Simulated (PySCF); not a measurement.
## Polarizability calculation of AsF$_{3}$

System: AsF$_{3}$ (arsenic trifluoride), SMILES F[As](F)F.
Method: BLYP/def2-SVP, RKS (PySCF 2.14.0).

The geometry comes from this level: GFN2-xTB.

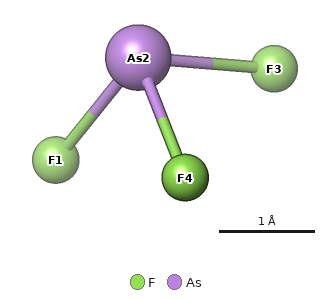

The structure as given in the input (ball-and-stick view, seen at an oblique angle; atoms are numbered from 1 in the order of the input).

Input file (calc.py)
```python
# arsenic trifluoride
import numpy
from pyscf import gto, dft
from pyscf.prop.polarizability import rks

mol = gto.Mole()
mol.atom = [
    ('F', (-0.422490, 0.400770, 1.336680)),
    ('As', (-0.493240, -0.488210, -0.134190)),
    ('F', (1.191490, -0.833320, -0.106760)),
    ('F', (-0.275770, 0.920760, -1.095730)),
]
mol.verbose = 4
mol.charge = 0
mol.max_memory = 1860
mol.basis = 'def2-svp'
mol.build()

myscf = dft.RKS(mol)
myscf.xc = 'blyp'
myscf.grids.level = 2
myscf.conv_tol = 1e-10
myscf.kernel()
if not myscf.converged:
    myscf = myscf.newton().run(myscf.mo_coeff, myscf.mo_occ)

e_tot = myscf.e_tot
print('E = %.10f Eh' % e_tot)
pol = rks.Polarizability(myscf)
alpha = pol.polarizability()
print('isotropic polarizability %.4f bohr^3' % (numpy.trace(alpha) / 3))
alpha_w = pol.polarizability_with_freq(freq=0.0774)
```

Hardware: 1 thread of Arm Neoverse V1, 24 GiB of memory available, shared host.

Run as:
```bash
OMP_NUM_THREADS=1 python calc.py
```

Log
```
PySCF version 2.14.0

[INPUT] num. atoms = 4
[INPUT] num. electrons = 60
[INPUT] charge = 0
[INPUT] spin (= nelec alpha-beta = 2S) = 0
[INPUT] symmetry False subgroup None
[INPUT] Mole.unit = angstrom
[INPUT] Symbol           X                Y                Z      unit          X                Y                Z       unit  Magmom
[INPUT]  1 F     -0.422490000000   0.400770000000   1.336680000000 AA   -0.798390390367   0.757345538942   2.525959116184 Bohr   0.0
[INPUT]  2 As    -0.493240000000  -0.488210000000  -0.134190000000 AA   -0.932088513680  -0.922583191274  -0.253582348655 Bohr   0.0
[INPUT]  3 F      1.191490000000  -0.833320000000  -0.106760000000 AA    2.251589780158  -1.574746574123  -0.201747161059 Bohr   0.0
[INPUT]  4 F     -0.275770000000   0.920760000000  -1.095730000000 AA   -0.521129773371   1.739984226455  -2.070629606470 Bohr   0.0

nuclear repulsion = 325.749790939984
number of shells = 30
number of NR pGTOs = 146
number of NR cGTOs = 74
basis = def2-svp
ecp = {}

******** <class 'pyscf.dft.rks.RKS'> ********
method = RKS
initial guess = minao
damping factor = 0
level_shift factor = 0
DIIS = <class 'pyscf.scf.diis.CDIIS'>
diis_start_cycle = 1
diis_space = 8
diis_damp = 0
SCF conv_tol = 1e-10
SCF conv_tol_grad = None
SCF max_cycles = 50
direct_scf = True
direct_scf_tol = 1e-13
XC library pyscf.dft.libxc version 7.0.0
    S. Lehtola, C. Steigemann, M. J.T. Oliveira, and M. A.L. Marques.,  SoftwareX 7, 1–5 (2018)
XC functionals = blyp
    A. D. Becke.,  Phys. Rev. A 38, 3098 (1988)
    C. Lee, W. Yang, and R. G. Parr.,  Phys. Rev. B 37, 785 (1988)
    B. Miehlich, A. Savin, H. Stoll, and H. Preuss.,  Chem. Phys. Lett. 157, 200 (1989)
radial grids:
    Treutler-Ahlrichs [JCP 102, 346 (1995); DOI:10.1063/1.469408] (M4) radial grids

becke partition: Becke, JCP 88, 2547 (1988); DOI:10.1063/1.454033
pruning grids: <function nwchem_prune>
grids dens level: 2
symmetrized grids: False
atomic radii adjust function: <function treutler_atomic_radii_adjust>
small_rho_cutoff = 0
Set gradient conv threshold to 1e-05
Initial guess from minao.
tot grids = 47888
init E= -2534.530552325
  HOMO = -0.334915088477505  LUMO = -0.0622136109329526  gap/eV = 7.42059
cycle= 1 E= -2534.76702048926  delta_E= -0.236  |g|= 1.15  |ddm|= 2.22
  HOMO = -0.167982275088937  LUMO = -0.0495169077365062  gap/eV = 3.22361
cycle= 2 E= -2533.50570008237  delta_E= 1.26  |g|= 2.91  |ddm|= 2.72
  HOMO = -0.291080219469462  LUMO = -0.0476799330147907  gap/eV = 6.62326
cycle= 3 E= -2534.98824495882  delta_E= -1.48  |g|= 0.08  |ddm|= 2.06
  HOMO = -0.301095159169741  LUMO = -0.061387530529278  gap/eV = 6.52278
cycle= 4 E= -2534.98951575195  delta_E= -0.00127  |g|= 0.0554  |ddm|= 0.166
  HOMO = -0.300225063187265  LUMO = -0.0591254817731169  gap/eV = 6.56065
cycle= 5 E= -2534.99017792987  delta_E= -0.000662  |g|= 0.0105  |ddm|= 0.0454
  HOMO = -0.299314644437517  LUMO = -0.0580857742619694  gap/eV = 6.56417
cycle= 6 E= -2534.9901946019  delta_E= -1.67e-05  |g|= 0.00287  |ddm|= 0.011
  HOMO = -0.299334236043939  LUMO = -0.0580642717681243  gap/eV = 6.56529
cycle= 7 E= -2534.99019578319  delta_E= -1.18e-06  |g|= 0.00131  |ddm|= 0.00251
  HOMO = -0.299389838748435  LUMO = -0.0580867459937537  gap/eV = 6.56619
cycle= 8 E= -2534.99019608496  delta_E= -3.02e-07  |g|= 8.19e-05  |ddm|= 0.00091
  HOMO = -0.299391831616271  LUMO = -0.0580876966405696  gap/eV = 6.56622
cycle= 9 E= -2534.99019608606  delta_E= -1.1e-09  |g|= 1.45e-05  |ddm|= 5.15e-05
  HOMO = -0.299390787815537  LUMO = -0.0580863317964396  gap/eV = 6.56623
cycle= 10 E= -2534.99019608609  delta_E= -2.55e-11  |g|= 2.7e-06  |ddm|= 1.8e-05
  HOMO = -0.299390922716306  LUMO = -0.0580865416351364  gap/eV = 6.56623
```

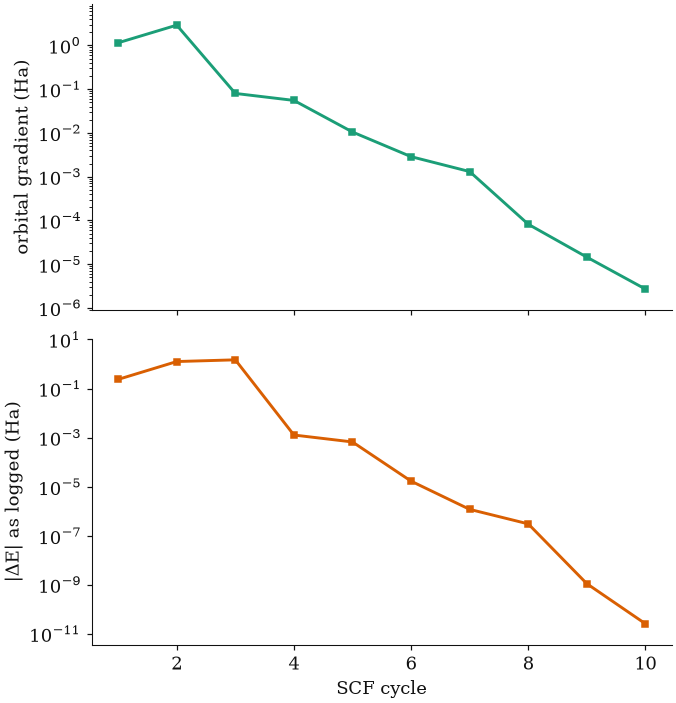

Convergence of the self-consistent field: orbital gradient and size of the energy change against the SCF cycle. The residual comes down, with one marked jump up, by a factor of about 2.5, at step 2.

```
Extra cycle  E= -2534.99019608609  delta_E= -8.19e-12  |g|= 6.43e-06  |ddm|= 6.86e-06
converged SCF energy = -2534.99019608609
E = -2534.9901960861 Eh
Isotropic polarizability 22.9312259505
Polarizability anisotropy 1.22687017964
isotropic polarizability 22.9312 bohr^3
```

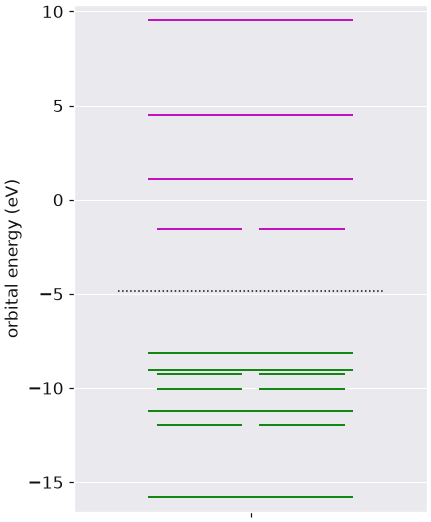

Orbital energies near the frontier; the dotted line parts filled from empty levels, and levels within 0.02 eV of each other stand side by side. Highest filled −8.15 eV, lowest empty −1.58 eV, 6.57 eV apart.

Results in brief

```csv
quantity,value
outcome,converged
total energy,−2534.990196 hartree
basis functions,74
HOMO,−8.15 eV
LUMO,−1.58 eV
dipole moment,2.57 D
wall time,2.6 min
peak memory,0.32 GiB
```
